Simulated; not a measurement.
# AlH3 (Fd-3m): Ge_Al, q = +1, part 2 of 2

Wanted: the geometry of Ge_Al at charge +1 in AlH3 (Fd-3m), and the states that it brings. We take a cell of 128 host atoms with 1 Al taken out and 1 Ge put in.

Plane-wave PAW DFT, LDA; relaxation and single points of a defect supercell at fixed charge in a uniform background.

So far: Starting point; Geometry, LDA.

## (3) Single point on the relaxed structure

Level of this step: plane-wave PAW DFT, LDA; single point of a charged defect supercell on the structure relaxed with LDA.

This run also reports how far each state near the gap is spread.

qp1.point/input.yaml

```yaml
crystal:
  checkpoint: "../qp1.relax.run"
  host: checkpoint
total_charge: 1
basis:
  ecutwfc: 420
  xc_grid: 2
hamiltonian:
  xc: lda
kpoints:
  mp_grid: { grid: [1, 1, 1] }
scf:
  occupations: { method: fixed }
  max_iter: 60
output:
  forces: true
  eigenvalues: true
  charged_corrections:
    epsilon: 3.71
    static_epsilon: 7.72
    defect_position: [0.5625, 0.3125, 0.3125]
  eigenstates: { localisation: true }
  populations: true
  band_densities: [{ bands: [v1, v1] }, { bands: [c1, c1] }]
  write_density: true
  write_potential: true
  volumetric_format: npy
checkpoint:
  write: "../qp1.point.run"
  compress: false
  write_wavefunctions: false
  write_every: 100000
```

Started as:

```bash
dft run input.yaml --threads 2 --pin off --max-ram 3768MiB --backend cpu --events-out ev --progress --plain --runs-dir out
```

Numbers of over 12 decimals in the logs are rounded to 6 here.

Output:

```text
[...]
crystal.checkpoint: the structure is that of <dir>, a `relax` run, at its step 5: its result, under lda at a charge of 1 e; 128 atoms read, 0 with a starting moment; no density is read with it (checkpoint.read); crystal.structure_sha256 for this input is
[...]
Crystal: 128 atoms, lattice volume = 1433.417 Å³
Basis set: ecut = 420 eV, 27941 PW (Γ), exchange–correlation on 180×180×180 points (8 copies of the dense FFT grid, shifted against one another)
Bands: 229, of which v1, the nominal top of the filled ones, is band 101 counted from 1 (100 counted from 0)
Symmetry: 1 space group operations
[...]
k-points: 1
[...]
SCF iter   1: F=—  HF=-21613.782765 eV  |F-HF|=—  |Δ(HF+E_count)|=         —  Δρ=1.17e-2  dr2=1.57e0  ethr=1.77e-3  ⟨swp⟩=5.0  Hψ=824  notcnv=0  defer=122
[...]
SCF iter   8: F=-21613.217166 eV  HF=-21613.217166 eV  |F-HF|=1.67e-8  |Δ(HF+E_count)|=   1.45e-8  Δρ=6.71e-7  dr2=1.92e-8  ethr=4.95e-11  ⟨swp⟩=30.0  Hψ=2645  notcnv=0
SCF 1 converged in 8 iterations: F = -21613.217166 eV  dr2 = 1.92e-8
[...]
SCF converged after 8 iterations
Free energy (F): -21613.217166 eV
[...]
Internal energy: -21613.217166 eV  (E = F + TS)
E sigma→0 (E₀):  -21613.217166 eV
Fermi energy:    -0.008786 eV
[...]
--- Forces (eV/Å), atoms counted from 1 ---
  atom   1  Al    -0.00038010    -0.00177494     0.00354798
  atom   2  Al    -0.01058403     0.00505546    -0.00542770
  [... 8 atoms left out ...]
  atom  11  H     -0.00183476     0.00108711    -0.00369381
  [... 1 atom left out ...]
  atom  13  H     -0.00079512    -0.00220733     0.00023547
  [... 2 atoms left out ...]
  atom  16  H      0.00301344     0.00034119     0.00030642
  [... 48 atoms left out ...]
  atom  65  Ge    -0.00041731    -0.00013201    -0.00120637
  atom  66  Al     0.00338849    -0.00166626     0.00112258
  [... 1 atom left out ...]
  atom  68  Al    -0.00095906    -0.00301996    -0.00226972
  atom  69  H      0.00195511    -0.00442094     0.00159129
  atom  70  H      0.00156820    -0.00215231     0.00126698
  atom  71  H      0.00116024     0.00337530    -0.00160391
  [... 2 atoms left out ...]
  atom  74  H     -0.00232858    -0.00176578     0.00081554
  [... 54 atoms left out ...]
  max |Σ_I F_I| component: 1.73e-6 eV/Å
--- Charged-cell corrections in eV (Makov–Payne, q = +1.000 e, ε = 3.710 of the electrons, 7.720 with the ions) ---
[...]
E_corr1          = +0.497122  (monopole, q²α_M/2εL)
  F Makov-Payne    = n/a  (the rows are of the electrons' constant alone; dft place-levels tells what screens the charge)
[...]
--- Band table (eV) ---
[...]
--- Löwdin populations: 128 sites ---
  site symbol       q [e]
     0     Al      2.3258
     1     Al      2.3279
  [... 8 atoms left out ...]
    10      H      1.1206
  [... 1 atom left out ...]
    12      H      1.1205
  [... 2 atoms left out ...]
    15      H      1.1203
  [... 48 atoms left out ...]
    64     Ge     13.4353
    65     Al      2.3317
  [... 1 atom left out ...]
    67     Al      2.3319
    68      H      1.1207
    69      H      1.1956
    70      H      1.1205
  [... 2 atoms left out ...]
    73      H      1.1206
  [... 54 atoms left out ...]
  spilling = 0.012728 (of n_electrons = 202.000000)
--- Band densities, each state counted as filled ---
  window                                       electrons  max residual (eV)  cut levels
  bands: [v1, v1]                               2.000000             3.2e-9           1
  bands: [c1, c1]                               2.000000             1.9e-4           0
```

Elapsed: 25 s, on 2 threads of Arm Neoverse V2, shared host; peak memory 1.3 GiB.

From eigenstates.tsv, first k-point; energies on the run's zero. The participation number counts the atoms that a state is spread over, of 128; bands count from 0.

```csv
spin,band,energy (eV),occupation,participation,largest share on,share
both,95,-1.334,2.00,45.0,H126,0.06
both,96,-1.333,2.00,45.1,H127,0.05
both,97,-1.318,2.00,41.2,H53,0.07
both,98,-1.318,2.00,41.2,H125,0.08
both,99,-0.009,2.00,74.7,H57,0.02
both,100,-0.009,2.00,74.7,H56,0.02
both,101,1.790,0.00,30.8,Ge65,0.11
both,102,2.651,0.00,67.5,Al34,0.04
both,103,2.651,0.00,67.5,Al4,0.04
both,104,2.860,0.00,74.0,Al114,0.02
both,105,2.862,0.00,80.7,Al17,0.04
```

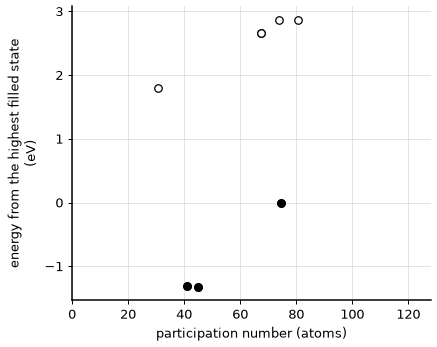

States next to the filling edge at the first k-point: energy against spread. Filled marks are occupied, open marks empty.

Under LDA at the zone centre alone, the highest filled state is spread over 75 of 128 atoms, and the lowest empty one, 1.80 eV above it, is spread over 31 of 128 atoms.

Valence electrons by atom (Löwdin), nearest atoms first, with the excess over far atoms of the same element, which can also hold differences between inequivalent host sites (the log counts sites from 0):

```
atom  distance from the centre (Å)  electrons  excess
Ge65                          0.00     13.435       -
 H69                          1.66      1.121  -0.070
 H16                          1.66      1.120  -0.071
 H71                          1.66      1.121  -0.071
 H74                          1.66      1.121  -0.070
 H13                          1.66      1.121  -0.071
 H11                          1.66      1.121  -0.070
 H70                          3.23      1.196   0.004
```

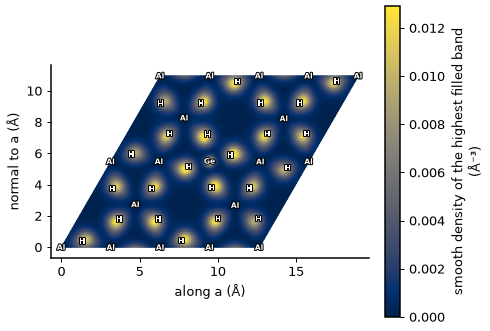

Smooth density of the highest filled band in the ac plane at fractional y = 0.313, through the centre, with atoms of Al and H and Ge within 0.45 Å of it.

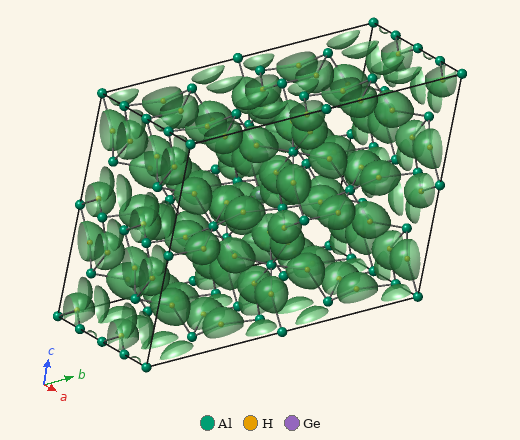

Surface of smooth density of the highest filled band = 0.0026 Å⁻³, which holds about 70 % of the integral of its size. Bonds to atoms that aren't drawn are left out.

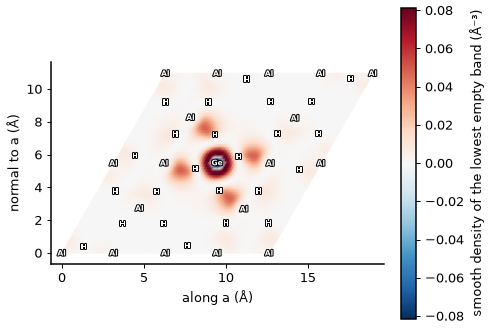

Smooth density of the lowest empty band in the ac plane at fractional y = 0.313, through the centre, with atoms of Al and H and Ge within 0.45 Å of it.

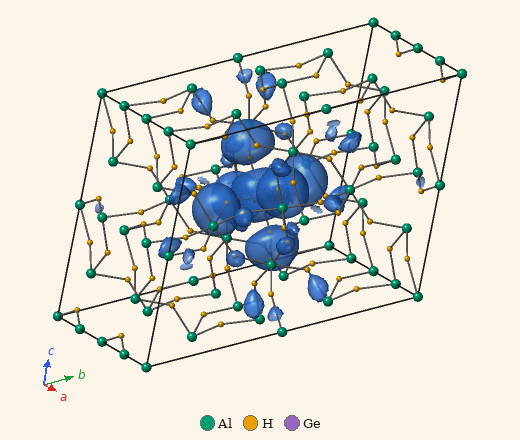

Surfaces of smooth density of the lowest empty band = ±0.007 Å⁻³, which hold about 50 % of the integral of its size. The two colours are the two signs. Bonds to atoms that aren't drawn are left out.

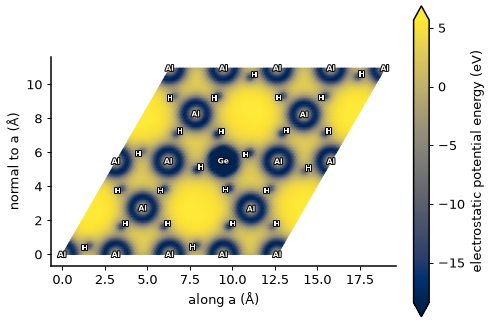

Electrostatic potential energy in the ac plane at fractional y = 0.313, through the centre, with atoms of Al and H and Ge within 0.45 Å of it. With pseudopotentials it is smooth inside the atoms' cores, unlike the true potential.

From the caveats of place-levels on the LDA run of this state at the zone centre alone, each cut to its opening words:

- charge +1: how wide its charge is, is not read beside other atoms or cores, and a band state would take no correction
- charge +1: its only k-point is the zone centre, where a defect's energies can be off by tenths of an eV or more

## (4) Results

```json
{
  "charge": "+1",
  "total moment": "none, the run has no spin polarisation",
  "energy gained in the first finished relaxation of this state as set up": "0.80 eV, from the randomly displaced start",
  "largest displacement from the ideal sites": "0.07 Å",
  "neighbours of Ge65": "H 1.66, H 1.66, H 1.66, H 1.66, H 1.66, H 1.66 Å",
  "correction by place-levels, image charge and alignment (LDA)": "0.26 eV",
  "move of Ge65 off its site": "0.00 Å",
  "highest filled state at the first k-point": "spread over 75 of 128 atoms",
  "lowest empty state at the first k-point": "1.80 eV above it, spread over 31 of 128 atoms"
}
```

What this shows: At charge +1 the cell relaxes by 0.80 eV from its start (a figure that depends in part on that start) in its first finished relaxation; after the last one (LDA) atoms stand up to 0.07 Å from the ideal sites; at the first k-point the highest filled state is spread over 75 of 128 atoms and the lowest empty one lies 1.80 eV above it. place-levels (LDA) holds charge +1 at 0 μB, and puts (+1/0) at 1.52 eV above the valence top, with a gap of 2.85 eV. The energy fell by 0.800 eV from the randomly displaced start; against the sites as typed, Al67 ends farthest off, by 0.07 Å, once the mean shift is taken out. Limits: sampling at the zone centre alone can move energies of charged and open-shell states by tenths of an eV or more in cells of this size; LDA makes the gap too small and tends to spread out bound carriers.

[Logs are printed without paths, hosts, clocks, repeated set-up lines and the standing remarks that a program may print on its own settings, such as how far it seeks lower states.]

[Hosts, paths, dates, database ids (printed as entryN), source tags and the programs' standing remarks are cut or masked in the printed files.]

[A defect's name tells the site on which it was built; relaxed atoms can leave that site.]

[For some hosts the program warned that the k-mesh of the response run may be too coarse for force constants and the static dielectric constant; such warnings are not shown here.]
